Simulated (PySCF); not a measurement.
**H2O2 (hydrogen peroxide): MP2/STO-3G**

Aim: the vertical singlet–triplet gap of H2O2 (hydrogen peroxide) at MP2/STO-3G, from 2 runs. 

The results are computed with PySCF 2.14.0.

8 further runs of the same task are left out: 8 set aside as unsound or not needed.

**What is known from experiment.**

Hydrogen peroxide is a twisted chain in which a single O–O bond joins two hydroxyl groups turned out of a common plane. In the gas the O–O bond is 1.4518 ± 0.0006 Å long and the O–H bond 0.962 ± 0.001 Å, with an H–O–O angle of 100.0 ± 0.1° and a dihedral angle of 113.7 ± 0.2° [2]. These are equilibrium parameters, fitted to the rotational constants of HOOH, HOOD and DOOD after coupled-cluster corrections for vibration [2]. They can be compared directly with a computed minimum, though they are not wholly independent of theory.

The measured rotational constants describe the vibrating molecule. For the ground state of HOOH, A, B and C are 301730.35, 26168.41 and 25158.11 MHz, and for DOOD 165084.51, 23328.73 and 22018.50 MHz, all quoted from earlier work [2]. Vibrational averaging places them below the constants of the static equilibrium structure, so a calculation at the minimum should give larger ones.

The two hydroxyl groups can also tunnel through the trans barrier between mirror-image forms, which splits the ground state. In HOOD, studied by submillimetre and far-infrared spectroscopy in a flowing gas of mixed isotopologues at room temperature, the splitting is 173461.54 ± 0.02 MHz [2], or roughly 6 cm⁻¹. The fit includes interaction between the two sublevels and gives each its own constants: A, B and C are 212836.71, 24848.38 and 23397.99 MHz in the lower, and 212665.34, 24812.97 and 23447.92 MHz in the upper, with fit uncertainties below 0.1 MHz [2]. A static calculation has no such splitting; it appears only when the torsional motion is solved on the potential. It also depends strongly on isotope, and in HOOH is roughly twice as large.

The infrared bands belong to H₂O₂ in ices and are doubtful as frequencies of the free molecule. After electron-irradiated water ice had been warmed to 170 K and most of the water had sublimed, the residue showed the asymmetric bend at 1389 cm⁻¹, the symmetric bend at 1454 cm⁻¹ and their combination at 2848 cm⁻¹ [3]. In the crystalline water ice at 12 K the combination band lay at 2851 ± 2 cm⁻¹ and was about 45 cm⁻¹ wide [3]. Hydrogen bonding stiffens the bends, the asymmetric one most, and so puts them well above their gas-phase positions. H₂¹⁸O₂, formed at 10 K in an ice grown from acetylene, ¹⁸O₂ and hydrogen atoms, absorbed at 832 and 1384 cm⁻¹ in reflection–absorption spectra [1]; the lower band is probably the O–O stretch.

Sources

[1] "Formation of complex molecules in translucent clouds: Acetaldehyde, vinyl alcohol, ketene, and ethanol via nonenergetic processing of C2H2 ice" (2020, arXiv:2002.06971)
[2] "Accidental Interaction in the Torsional Spectrum of Singly Deuterated Hydrogen Peroxide HOOD" (2021, arXiv:2105.09186)
[3] "Formation of Hydrogen, Oxygen, and Hydrogen Peroxide in Electron Irradiated Crystalline Water Ice" (2005, arXiv:astro-ph/0511548)

The runs below aren't set against these values.

### 1 The system as given

H2O2: 4 atoms, total charge 0, spin state singlet. As SMILES, `OO`. The coordinates come from a PBE0-D4/def2-TZVP relaxation.

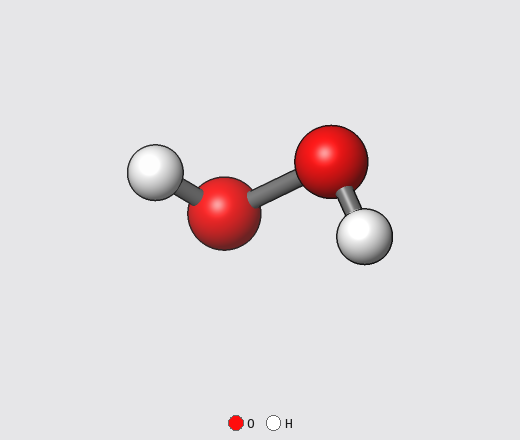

The structure, seen from a chosen angle (oxygen red, hydrogen white).

### 2 A single-point energy at MP2/STO-3G

start.xyz reads:

```xyz
4
H2O2
O     -0.486800    -0.581100     0.030600
O      0.048300     0.728400     0.206900
H      0.186400    -1.117000     0.467400
H      0.252100     0.969800    -0.704900
```

calc.py reads:

```python
from pyscf import gto, mp

mol = gto.M(
    atom='start.xyz',
    basis='sto-3g',
    verbose=3,
    max_memory=1860,
)

mf = mol.RHF()
mf.conv_tol = 1e-10
mf.kernel()
if not mf.converged:
    mf = mf.newton().run(mf.mo_coeff, mf.mo_occ)

pt = mp.MP2(mf, frozen=2).run()
energy = pt.e_tot
print('Final energy', energy)
```

The run is started by

```bash
$ OMP_NUM_THREADS=1 python calc.py
```

Standard output:

```text
converged SCF energy = -148.760540624267
E(RMP2) = -148.836545058471  E_corr = -0.0760044342033578
E(SCS-RMP2) = -148.846776101894  E_corr = -0.0862354776268829
Final energy -148.83654505847062
```

Run time: 0.6 s. Hardware: 1 thread of Arm Neoverse V2, shared host; peak memory 0.12 GiB.

### 3 The triplet at the same level

run.py reads:

```python
from pyscf import gto, mp

mol = gto.Mole()
mol.atom = '''
O   -0.486800  -0.581100   0.030600
O    0.048300   0.728400   0.206900
H    0.186400  -1.117000   0.467400
H    0.252100   0.969800  -0.704900
'''
mol.max_memory = 1860
mol.spin = 2
mol.verbose = 4
mol.basis = 'sto-3g'
mol.charge = 0
mol.build()

mf = mol.UHF()
mf.conv_tol = 1e-10
mf.kernel()
if not mf.converged:
    mf = mf.newton().run(mf.mo_coeff, mf.mo_occ)

pt = mp.MP2(mf, frozen=2).run()
e_final = pt.e_tot
print('Final energy', e_final)
```

The run is started by

```bash
$ OMP_NUM_THREADS=1 python run.py
```

Standard output:

```text
PySCF version 2.14.0

[INPUT] num. atoms = 4
[INPUT] num. electrons = 18
[INPUT] charge = 0
[INPUT] spin (= nelec alpha-beta = 2S) = 2
[INPUT] symmetry False subgroup None
[INPUT] Mole.unit = angstrom
[INPUT] Symbol           X                Y                Z      unit          X                Y                Z       unit  Magmom
[INPUT]  1 O     -0.486800000000  -0.581100000000   0.030600000000 AA   -0.919918677438  -1.098119850985   0.057825619412 Bohr   0.0
[INPUT]  2 O      0.048300000000   0.728400000000   0.206900000000 AA    0.091273771816   1.376476509133   0.390984335173 Bohr   0.0
[INPUT]  3 H      0.186400000000  -1.117000000000   0.467400000000 AA    0.352244949619  -2.110824081139   0.883257990622 Bohr   0.0
[INPUT]  4 H      0.252100000000   0.969800000000  -0.704900000000 AA    0.476399956003   1.832656395603  -1.332067945206 Bohr   0.0

nuclear repulsion = 37.2831187913281
number of shells = 8
number of NR pGTOs = 36
number of NR cGTOs = 12
basis = sto-3g
ecp = {}

******** <class 'pyscf.scf.uhf.UHF'> ********
method = UHF
initial guess = minao
damping factor = 0
level_shift factor = 0
DIIS = <class 'pyscf.scf.diis.CDIIS'>
diis_start_cycle = 1
diis_space = 8
diis_damp = 0
SCF conv_tol = 1e-10
SCF conv_tol_grad = None
SCF max_cycles = 50
direct_scf = True
direct_scf_tol = 1e-13
number electrons alpha = 10  beta = 8
Set gradient conv threshold to 1e-05
init E= -148.68514393493
[... the frontier-level lines of each cycle are left out ...]


cycle= 1 E= -148.474847607547  delta_E= 0.21  |g|= 0.215  |ddm|= 2.02
cycle= 2 E= -148.515401955053  delta_E= -0.0406  |g|= 0.0305  |ddm|= 0.356
cycle= 3 E= -148.516409444515  delta_E= -0.00101  |g|= 0.0117  |ddm|= 0.0614
cycle= 4 E= -148.516654781032  delta_E= -0.000245  |g|= 0.00516  |ddm|= 0.0347
cycle= 5 E= -148.516726500334  delta_E= -7.17e-05  |g|= 0.00118  |ddm|= 0.026
cycle= 6 E= -148.516730051955  delta_E= -3.55e-06  |g|= 0.000362  |ddm|= 0.00552
cycle= 7 E= -148.516730396678  delta_E= -3.45e-07  |g|= 0.000124  |ddm|= 0.00192
cycle= 8 E= -148.516730442196  delta_E= -4.55e-08  |g|= 2.88e-05  |ddm|= 0.000857
cycle= 9 E= -148.516730444485  delta_E= -2.29e-09  |g|= 1.08e-05  |ddm|= 0.000173
cycle= 10 E= -148.516730444867  delta_E= -3.82e-10  |g|= 1.09e-05  |ddm|= 3.65e-05
cycle= 11 E= -148.516730444916  delta_E= -4.89e-11  |g|= 1.11e-05  |ddm|= 3.74e-06
cycle= 12 E= -148.516730443872  delta_E= 1.04e-09  |g|= 4.55e-06  |ddm|= 0.000118
cycle= 13 E= -148.516730443793  delta_E= 7.87e-11  |g|= 2.49e-06  |ddm|= 4.57e-05
Extra cycle  E= -148.516730443809  delta_E= -1.66e-11  |g|= 2.4e-06  |ddm|= 5.45e-06
converged SCF energy = -148.516730443809  <S^2> = 2.0060515  2S+1 = 3.0040316

******** <class 'pyscf.mp.ump2.UMP2'> ********
nocc = (np.int64(8), np.int64(6)), nmo = (10, 10)
frozen orbitals 2
E(UMP2) = -148.586870808501  E_corr = -0.0701403646918048
E(SCS-UMP2) = -148.577238651123  E_corr = -0.0605082073132118
E_corr(same-spin) = -0.0273002657503314
E_corr(oppo-spin) = -0.0428400989414733
Final energy -148.5868708085013
```

It took 0.62 s on 1 thread of Arm Neoverse V2, shared host; peak memory 0.12 GiB.

### 4 Summary of results

At MP2/STO-3G, 2 core orbitals frozen:

| quantity | value |
| --- | --- |
| singlet: total energy | -148.83655 Eh |
| singlet: dipole moment (Hartree–Fock density) | 1.57 D |
| singlet: HOMO energy (Hartree–Fock orbitals) | -9.92 eV |
| singlet: LUMO energy (Hartree–Fock orbitals) | 13.16 eV |
| singlet: HOMO–LUMO gap (Hartree–Fock orbitals) | 23.08 eV |
| singlet: correlation energy (2 core orbitals frozen) | -76.0 mEh |
| triplet: total energy | -148.58687 Eh |
| triplet: dipole moment (Hartree–Fock density) | 1.17 D |
| triplet: HOMO energy (Hartree–Fock orbitals) (highest over α and β) | -3.67 eV |
| triplet: LUMO energy (Hartree–Fock orbitals) (lowest over α and β) | 6.13 eV |
| triplet: correlation energy (2 core orbitals frozen) | -70.1 mEh |
| triplet: ⟨S²⟩ of the reference determinant | 2.006 |
| vertical energy of the triplet above the singlet | 6.794 eV |

In words: At this shape the triplet lies 6.79 eV (157 kcal/mol) above the singlet. In a minimal basis such a difference can be off by several eV, whatever the method. Mulliken charges (singlet) of the mean-field density run from -0.20 on O1 to +0.20 on H3. Mulliken charges (triplet) of the mean-field density run from -0.17 on O1 to +0.17 on H3; they depend strongly on the basis.
